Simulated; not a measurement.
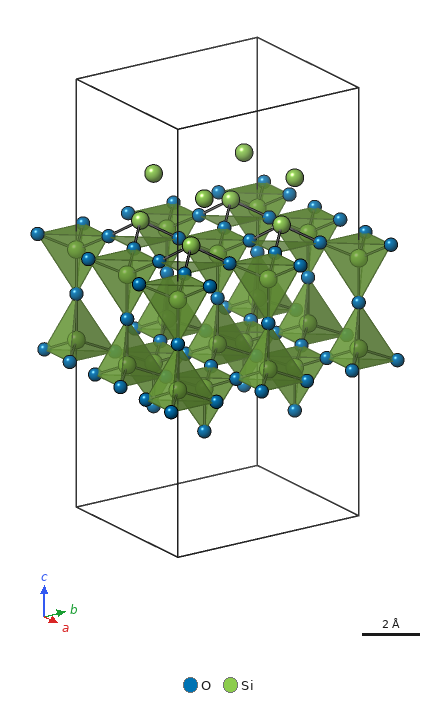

Figure 1. The structure (polyhedral view of the 2 × 2 repeat of the cell, with the vacuum cut short, seen slightly off an axis; polyhedra are completed across the faces of the cell).

## Run report: Si₅O₈, single-point calculation (part 1 of 2)

Si₅O₈ (slab, 13 atoms in the cell), computed with DFT PBE, scalar-relativistic, plane waves, PAW, spin-polarised.

The structure derives from an entry of the Crystallography Open Database. It belongs to a series of runs on one base structure; here: Si at a hollow O-O site. Figures and captions count atoms from 1; the log counts them from 0 in places.

What the program printed
```
Warning: checkpoint.read: spin seed differs: saved e995cf5c1deb…, current b066ddd17c2c…; the loaded state replaces the seed-built initial guess (but the starting_ns of a DFT+U solve that opens without the state's occupation matrices), so the run may converge into the producing seed's basin, or, where the symmetry group that follows from this deck's starting moments and starting_ns does not hold the saved magnetisation, lose that magnetisation at its first build. Where atoms have moved since the state was saved, this difference can also decide whether moments are moved with them. A self-consistent run of this deck without the state starts from its starting moments and, under a DFT+U term, its starting_ns
Engine: dft, x86_64-unknown-linux-gnu
Pseudopotentials: kind: paw
Pseudopotential: O, paw, valence charge 6, recommended cutoff 420 eV (normal), O.paw
Pseudopotential: Si, paw, valence charge 4, recommended cutoff 420 eV (normal), Si.paw
Functional definition: PBE
  parameter kappa = 0.804
  parameter beta = 0.06672455060314922
  exchange = pbe_x(kappa = kappa, mu = beta*pi^2/3)
  correlation = pbe_c(beta = beta)
Crystal: 13 atoms, lattice volume = 541.757 Å³
Basis set: ecut = 420 eV, 10661 PW (Γ), exchange–correlation on 72×72×360 points (8 copies of the dense FFT grid, shifted against one another)
Bands: 48, of which v1, the nominal top of the filled ones, is band 34 counted from 1 (33 counted from 0)
Symmetry: 6 space group operations
k-points: 27 of 225 (time reversal used)
Non-local potential: O, projectors of the file, l = 0: 2, l = 1: 2, l = 2: 1
Non-local potential: Si, projectors of the file, l = 0: 2, l = 1: 2, l = 2: 2
PAW form: soft (Blöchl's): semilocal exchange-correlation on the pseudo side does not see the compensation charge
PAW one-centre angular grid: O, 110 points (default); XC on 64 Gauss nodes
PAW one-centre angular grid: Si, 110 points (default); XC on 64 Gauss nodes
Initial density: read from a saved state, or passed on in memory by an earlier SCF of this step, an earlier step, the calling program or the single point that the run made first
Stability of the state it starts from, as read at its close in the collinear treatment: not read negative (Ritz values of 1 − χ₀K, real part plus size of imaginary part, from 0.63 to 0.96, by its mixing steps under the symmetry group of the SCF that read it); its run was given moments
Starting moments: Σ|m| = 1.17 μB on 2 of 13 sites; this step starts from the density that it was given
Initial wavefunctions: pseudopotential atomic-orbital guess
Functional: x = pbe(κ = 0.804, μ = 0.2195149727645171), c = pbe(β = 0.06672455060314922)
iter 1 solved again at ethr=2.12e-5 eV; its pass at ethr=3.10e-3 eV (dr2=1.44e-2 eV) is discarded
SCF iter   1: F=—  HF=-7721.414070 eV  |F-HF|=—  |Δ(HF+E_count)|=         —  Δρ=6.62e-4 (↑6.62e-4 ↓1.43e-5)  dr2=1.47e-2  dr2_m=5.41e-4  M=0.000 μB ∫|m|=1.906 μB  β_m=0.30  ethr=2.12e-5  p=0.538 e·Å  D=1.80e-1 V/Å  ΔV_dip=-4.43 eV  dr2_dipole=7.04e-3  V_vac-E_F(+/−)=4.31/8.74 eV  ⟨swp⟩=6.5  Hψ=22699  notcnv=0  defer=6
efield: sawtooth ramp at fractional position 0.9800 (handed on by an earlier solve), width 0.0400; the density the first Hamiltonian is built on has a dipole p = 0.538 e·Å; the dipole correction subtracts the counter field D = 1.80e-1 V/Å, which shifts the + side's vacuum level by -4.43 eV against the − side's; the planar-averaged density in the ramp window peaks in size at 2.7e-6 e/Å³
preconditioner: auto → LDOS  [metal: Δε(μ)=0.008 eV  Ē_g=13.640 eV  σ=0.050 eV  W_gap=0.09  n_scr=80 (ndim 8)  ℏωp=13.1 eV  f_vac=0.621  D(μ)=15.44/eV (n_scr^D=94)]
spin=Collinear: LDOS preconditioning applied to the charge; magnetization (m = ρ↑ − ρ↓) channel mixes plain (no charge-response kernel on spin).
SCF iter   2: F=—  HF=-7721.414193 eV  |F-HF|=—  |Δ(HF+E_count)|=   1.23e-4  Δρ=9.29e-4 (↑9.29e-4 ↓8.39e-5)  dr2=3.68e-2  dr2_m=8.95e-4  M=0.000 μB ∫|m|=1.877 μB  β_m=0.65  ethr=2.12e-5  p=0.538 e·Å  D=1.80e-1 V/Å  ΔV_dip=-4.44 eV  dr2_dipole=1.77e-2  V_vac-E_F(+/−)=4.31/8.75 eV  ⟨swp⟩=2.2  Hψ=3138  notcnv=0  defer=28  recentre
density mixer auto → msr1: a metal under ldos (density of states about μ 0.74 of a free-electron gas's, 80 screened modes)
SCF iter   3: F=—  HF=-7721.414265 eV  |F-HF|=—  |Δ(HF+E_count)|=   7.21e-5  Δρ=1.15e-3 (↑1.15e-3 ↓1.46e-4)  dr2=6.11e-2  dr2_m=1.27e-3  M=0.000 μB ∫|m|=1.854 μB  β_m=0.82  ethr=2.12e-5  p=0.539 e·Å  D=1.80e-1 V/Å  ΔV_dip=-4.44 eV  dr2_dipole=2.93e-2  V_vac-E_F(+/−)=4.31/8.75 eV  ⟨swp⟩=1.3  Hψ=2597  notcnv=0  defer=29
SCF iter   4: F=—  HF=-7721.414216 eV  |F-HF|=—  |Δ(HF+E_count)|=   4.99e-5  Δρ=1.69e-3 (↑1.69e-3 ↓3.66e-4)  dr2=1.54e-1  dr2_m=2.18e-3  M=0.000 μB ∫|m|=1.792 μB  β_m=0.91  ethr=2.12e-5  p=0.540 e·Å  D=1.80e-1 V/Å  ΔV_dip=-4.45 eV  dr2_dipole=7.32e-2  V_vac-E_F(+/−)=4.31/8.76 eV  ⟨swp⟩=2.1  Hψ=2979  notcnv=0  defer=29  recentre
SCF iter   5: F=—  HF=-7721.413946 eV  |F-HF|=—  |Δ(HF+E_count)|=   2.70e-4  Δρ=1.04e-3 (↑1.04e-3 ↓2.78e-4)  dr2=6.22e-2  dr2_m=7.61e-4  M=0.000 μB ∫|m|=1.852 μB  β_m=0.38  ethr=2.12e-5  p=0.541 e·Å  D=1.81e-1 V/Å  ΔV_dip=-4.46 eV  dr2_dipole=2.97e-2  V_vac-E_F(+/−)=4.30/8.76 eV  ⟨swp⟩=1.8  Hψ=2634  notcnv=0  defer=29
SCF iter   6: F=-7721.378960 eV  HF=-7721.413041 eV  |F-HF|=3.41e-2  |Δ(HF+E_count)|=   9.05e-4  Δρ=4.48e-4 (↑4.48e-4 ↓3.93e-4)  dr2=2.40e-2  dr2_m=8.68e-6  M=0.000 μB ∫|m|=1.890 μB  β_m=0.68  ethr=2.12e-5  p=0.545 e·Å  D=1.82e-1 V/Å  ΔV_dip=-4.49 eV  dr2_dipole=1.14e-2  V_vac-E_F(+/−)=4.27/8.76 eV  ⟨swp⟩=1.7  Hψ=2823  notcnv=0  defer=29
SCF iter   7: F=-7721.410721 eV  HF=-7721.414019 eV  |F-HF|=3.30e-3  |Δ(HF+E_count)|=   9.78e-4  Δρ=2.62e-4 (↑2.62e-4 ↓3.06e-5)  dr2=2.41e-3  dr2_m=9.22e-5  M=0.000 μB ∫|m|=1.979 μB  β_m=0.84  ethr=2.12e-5  p=0.542 e·Å  D=1.81e-1 V/Å  ΔV_dip=-4.46 eV  dr2_dipole=1.05e-3  V_vac-E_F(+/−)=4.28/8.75 eV  ⟨swp⟩=2.2  Hψ=2956  notcnv=0  defer=37
SCF iter   8: F=-7721.410650 eV  HF=-7721.414040 eV  |F-HF|=3.39e-3  |Δ(HF+E_count)|=   2.08e-5  Δρ=2.40e-4 (↑2.40e-4 ↓2.61e-5)  dr2=2.43e-3  dr2_m=6.54e-5  M=0.000 μB ∫|m|=1.982 μB  β_m=0.92  ethr=3.54e-6  p=0.542 e·Å  D=1.81e-1 V/Å  ΔV_dip=-4.47 eV  dr2_dipole=1.08e-3  V_vac-E_F(+/−)=4.28/8.75 eV  ⟨swp⟩=1.5  Hψ=2509  notcnv=0  defer=37
SCF iter   9: F=-7721.413922 eV  HF=-7721.414039 eV  |F-HF|=1.16e-4  |Δ(HF+E_count)|=   1.09e-6  Δρ=4.69e-5 (↑4.69e-5 ↓9.81e-6)  dr2=8.89e-5  dr2_m=2.84e-6  M=0.000 μB ∫|m|=1.969 μB  β_m=0.86  ethr=3.54e-6  p=0.542 e·Å  D=1.81e-1 V/Å  ΔV_dip=-4.47 eV  dr2_dipole=3.67e-5  V_vac-E_F(+/−)=4.28/8.75 eV  ⟨swp⟩=1.6  Hψ=2488  notcnv=0  defer=37
SCF iter  10: F=-7721.414038 eV  HF=-7721.414041 eV  |F-HF|=3.09e-6  |Δ(HF+E_count)|=   2.30e-6  Δρ=8.80e-6 (↑8.80e-6 ↓5.22e-6)  dr2=3.13e-6  dr2_m=1.89e-7  M=0.000 μB ∫|m|=1.967 μB  β_m=0.93  ethr=1.31e-7  p=0.543 e·Å  D=1.81e-1 V/Å  ΔV_dip=-4.47 eV  dr2_dipole=1.23e-6  V_vac-E_F(+/−)=4.27/8.75 eV  ⟨swp⟩=1.9  Hψ=3339  notcnv=0  defer=51
SCF iter  11: F=-7721.414041 eV  HF=-7721.414042 eV  |F-HF|=4.16e-7  |Δ(HF+E_count)|=   9.26e-7  Δρ=4.50e-6 (↑4.50e-6 ↓2.49e-6)  dr2=7.10e-7  dr2_m=3.57e-8  M=0.000 μB ∫|m|=1.967 μB  β_m=0.95  ethr=4.61e-9  p=0.543 e·Å  D=1.81e-1 V/Å  ΔV_dip=-4.47 eV  dr2_dipole=2.64e-7  V_vac-E_F(+/−)=4.27/8.75 eV  ⟨swp⟩=2.2  Hψ=3753  notcnv=0  defer=51
SCF iter  12: F=-7721.414042 eV  HF=-7721.414042 eV  |F-HF|=8.90e-9  |Δ(HF+E_count)|=   2.26e-7  Δρ=1.71e-6 (↑1.71e-6 ↓1.50e-6)  dr2=2.24e-7  dr2_m=4.23e-9  M=0.000 μB ∫|m|=1.967 μB  β_m=0.97  ethr=1.04e-9  p=0.543 e·Å  D=1.81e-1 V/Å  ΔV_dip=-4.47 eV  dr2_dipole=1.08e-7  V_vac-E_F(+/−)=4.27/8.75 eV  ⟨swp⟩=2.6  Hψ=3869  notcnv=0  defer=51
iter 13 met the thresholds in force, and the SCF goes on: an eigenvalue changes by 4.76 meV, over its tolerance of 0.50 meV (output.eigenvalues, Limitations)
SCF iter  13: F=-7721.414042 eV  HF=-7721.414042 eV  |F-HF|=1.45e-7  |Δ(HF+E_count)|=   9.79e-8  Δρ=1.34e-6 (↑1.19e-6 ↓1.34e-6)  dr2=4.93e-8  dr2_m=7.39e-10  M=0.000 μB ∫|m|=1.967 μB  β_m=0.84  ethr=1.47e-10  p=0.543 e·Å  D=1.81e-1 V/Å  ΔV_dip=-4.47 eV  dr2_dipole=1.05e-8  V_vac-E_F(+/−)=4.27/8.75 eV  ⟨swp⟩=30.6  Hψ=26895  notcnv=0
iter 14 met the thresholds in force, and the SCF goes on: an eigenvalue changes by 5.22 meV, over its tolerance of 0.50 meV (output.eigenvalues, Limitations)
SCF iter  14: F=-7721.414042 eV  HF=-7721.414042 eV  |F-HF|=1.60e-7  |Δ(HF+E_count)|=   1.10e-8  Δρ=1.11e-6 (↑1.11e-6 ↓9.57e-7)  dr2=2.77e-8  dr2_m=1.58e-10  M=0.000 μB ∫|m|=1.967 μB  β_m=1.00  ethr=7.25e-11  p=0.543 e·Å  D=1.81e-1 V/Å  ΔV_dip=-4.47 eV  dr2_dipole=5.15e-10  V_vac-E_F(+/−)=4.27/8.75 eV  ⟨swp⟩=15.6  Hψ=21226  notcnv=0
Mixer restart at iter 14: flushing history
SCF iter  15: F=-7721.414039 eV  HF=-7721.414042 eV  |F-HF|=3.47e-6  |Δ(HF+E_count)|=   2.43e-7  Δρ=6.41e-6 (↑6.41e-6 ↓2.18e-6)  dr2=2.37e-6  dr2_m=7.17e-8  M=0.000 μB ∫|m|=1.967 μB  β_m=1.00  ethr=4.07e-11  p=0.543 e·Å  D=1.81e-1 V/Å  ΔV_dip=-4.47 eV  dr2_dipole=1.21e-6  V_vac-E_F(+/−)=4.27/8.75 eV  ⟨swp⟩=3.2  Hψ=4550  notcnv=0  κ⁻¹=1.0e0(r=1)
SCF iter  16: F=-7721.413975 eV  HF=-7721.414043 eV  |F-HF|=6.80e-5  |Δ(HF+E_count)|=   3.13e-7  Δρ=3.71e-5 (↑3.71e-5 ↓2.20e-6)  dr2=4.83e-5  dr2_m=1.56e-6  M=0.000 μB ∫|m|=1.970 μB  β_m=1.00  ethr=4.07e-11  p=0.543 e·Å  D=1.81e-1 V/Å  ΔV_dip=-4.47 eV  dr2_dipole=2.19e-5  V_vac-E_F(+/−)=4.27/8.75 eV  ⟨swp⟩=2.1  Hψ=3592  notcnv=0  κ⁻¹=3.2e-3(r=2)
SCF iter  17: F=-7721.414042 eV  HF=-7721.414042 eV  |F-HF|=2.42e-7  |Δ(HF+E_count)|=   3.75e-7  Δρ=2.18e-6 (↑2.18e-6 ↓4.18e-7)  dr2=1.76e-7  dr2_m=6.36e-9  M=0.000 μB ∫|m|=1.967 μB  β_m=1.00  ethr=4.07e-11  p=0.543 e·Å  D=1.81e-1 V/Å  ΔV_dip=-4.47 eV  dr2_dipole=7.49e-8  V_vac-E_F(+/−)=4.27/8.75 eV  ⟨swp⟩=3.0  Hψ=4167  notcnv=0  κ⁻¹=2.7e-5(r=3)
iter 18 did not close the SCF: its close was put off for a magnetic moment that had not settled (scf_convergence_deferred on its scf_iter line)
SCF iter  18: F=-7721.414042 eV  HF=-7721.414042 eV  |F-HF|=1.02e-7  |Δ(HF+E_count)|=   1.83e-9  Δρ=1.44e-6 (↑1.44e-6 ↓1.66e-7)  dr2=7.20e-8  dr2_m=2.36e-9  M=0.000 μB ∫|m|=1.967 μB  β_m=1.00  ethr=4.07e-11  p=0.543 e·Å  D=1.81e-1 V/Å  ΔV_dip=-4.47 eV  dr2_dipole=3.37e-8  V_vac-E_F(+/−)=4.27/8.75 eV  ⟨swp⟩=22.4  Hψ=21360  notcnv=0  κ⁻¹=3.5e-6(r=4)
SCF iter  19: F=-7721.414042 eV  HF=-7721.414042 eV  |F-HF|=3.06e-8  |Δ(HF+E_count)|=  5.04e-10  Δρ=7.68e-7 (↑7.68e-7 ↓8.27e-8)  dr2=2.16e-8  dr2_m=7.21e-10  M=0.000 μB ∫|m|=1.967 μB  ethr=4.07e-11  p=0.543 e·Å  D=1.81e-1 V/Å  ΔV_dip=-4.47 eV  dr2_dipole=1.01e-8  V_vac-E_F(+/−)=4.27/8.75 eV  ⟨swp⟩=11.9  Hψ=17469  notcnv=0
SCF 1 converged in 19 iterations: F = -7721.414042 eV  dr2 = 2.16e-8
  greatest PAW one-centre occupation: 0.884 electrons in one spin orbital (limit 2), on the O atom at site 0 (counted from 0), in its partial waves of l = 0
```

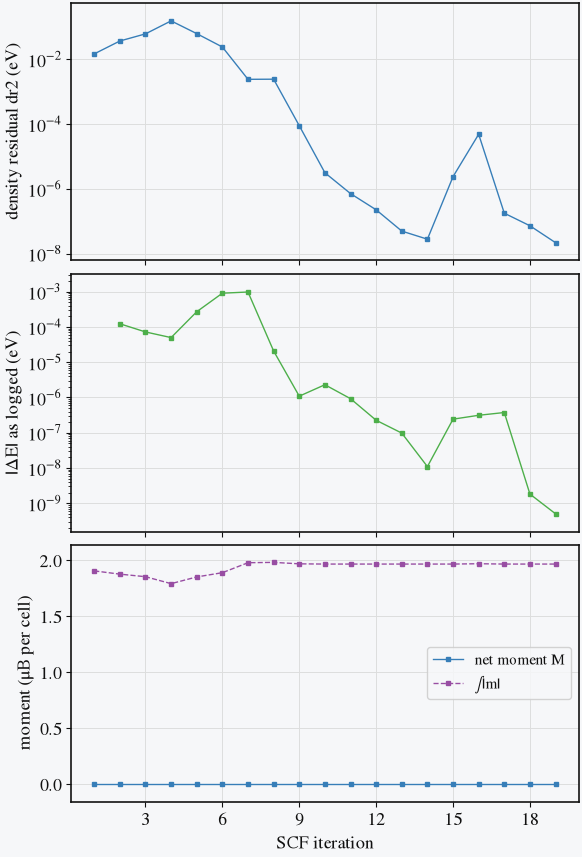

Figure 2. Convergence of the self-consistent field: density residual dr2, size of the energy change and magnetic moment against the SCF iteration. The residual falls unevenly and jumps up by a factor of two or more 4 times on the way down. The net moment stays at 0.0 μB per cell.

```
at 1 of the mixer's solves, the last at iteration 5, it left a direction of its history that read negative out of its fit and stepped the other way along it
solved again in the potential of the output density, not every published eigenvalue holds within its bar: in spin ↑, 58 eigenvalues moved, the lowest at band 7; the one that moved furthest (k=26, band 7), published at -19.363 eV, moved by 0.00105 eV, against a bar of 0.00100 eV; in spin ↓, 47 eigenvalues moved, the lowest at band 7; the one that moved furthest (k=0, band 7), published at -20.461 eV, moved by 0.0011 eV, against a bar of 0.0010 eV (bands and k-points counted from 0; bands.shift_under_output_density.table_levels in the report). At each k-point, in each spin channel, the i-th published eigenvalue, in ascending order, is compared with the i-th on the output side: "moved" is said of an eigenvalue by its index, where the two differ by more than its bar. The level there was still moving when the self-consistency loop ended, or the two rows pair different levels: a move about equal to the distance to the next published one (band + 1 or band - 1 at that k-point) is a sign that the rows do. An eigenvalue that was not read stands at or over a band that did not come within the tolerance in that solve, or its shift or its bar came out as no number: whether it is settled is not known. No published value changes. The table publishes no pair of band edges (a metal's, for one, or one whose gap the smearing's tails bridge, one under two Fermi levels, one with no empty band)
WARN: The output density's exchange-correlation potential varies sharply where the density is thin. Do not read a vacuum level from v_tot or v_xc, or from such a field of the output density. On a cell that repeats whose density bears no net charge and no dipole along the vacuum's axis use v_es (v_loc + v_h of the components); under efield.dipole_correction with no amplitude use v_es + v_field, which holds any external_charges[].barrier, or the levels of the report's work_function block, which leave it out; under a non-zero efield.amplitude the vacuum is tilted and has no level; on a cell that repeats and bears such a dipole with no correction it is tilted too, and efield.dipole_correction with no amplitude gives each side of its ramp a level where efield: is served; in a cell that repeats whose density bears a net charge (total_charge, or a fill off its count) it is curved and has none; of a slab under crystal.periodic whose density bears no net charge use v_es, which has a level on each side, short of where the two are joined; of another it falls or rises all the way out and has none; of a slab beside external_charges read slab_vacuum_level instead, which it has where they leave it neutral. The grid or the basis barely resolves most such structure, and the values can differ between equally converged runs; as a rule a tighter scf.convergence.dr2_threshold does not remove it. Where the density itself ripples (under the LDA too) a higher basis.ecutwfc lessens it. The files hold the spikes' plane waves up to the density's cutoff. Files: v_tot_of_output_density and the like, and their columns of v_z.tsv (output.write_potential); v_xc_of_output_density and the like, and their columns of v_comp_z.tsv (output.write_potential_components). Measured: with its Gaussian average of σ = 0.25 Å subtracted twice, the exchange-correlation potential is over 0.1 eV at 3567 of the grid points where the equally averaged density (valence and model cores) is under 1e-3 e/Å³, and 1.34 eV at the most among them, at an averaged density of 8.1e-4 e/Å³. The input density's (outcome.potential() and, of a run that writes arrays, v_tot and v_xc) is over 0.1 eV, so measured, at 3557 points of its own thin density, 1.33 eV at the most. See output.write_potential in the manual, Limitations
SCF converged after 19 iterations
an eigenvalue changed by more than its tolerance at an iteration that met the thresholds in force, so the SCF went on 2 times, its first undamped step at iteration 14: the last check found none over its tolerance
Magnetization: 0.0000 μB (34.0000 up, 34.0000 down)
Absolute magnetization: 1.9682 μB (∫|ρ↑−ρ↓|, with the PAW one-centre terms)
Spin contamination: 0.6770 ħ² per cell (⟨S²⟩ above its minimum at these occupations)
```

The run behind this (13 atoms in its input) needed 93 s (wall time) on 2 threads of Intel Xeon 6975P-C (Granite Rapids), with a peak memory of 1.4 GiB. Launch command: `dft run input.yaml --threads 2 --pin off --max-ram 4423MiB --backend cpu --events-out ev --progress --plain --runs-dir out`. The host was shared with other jobs. The program was a development build.
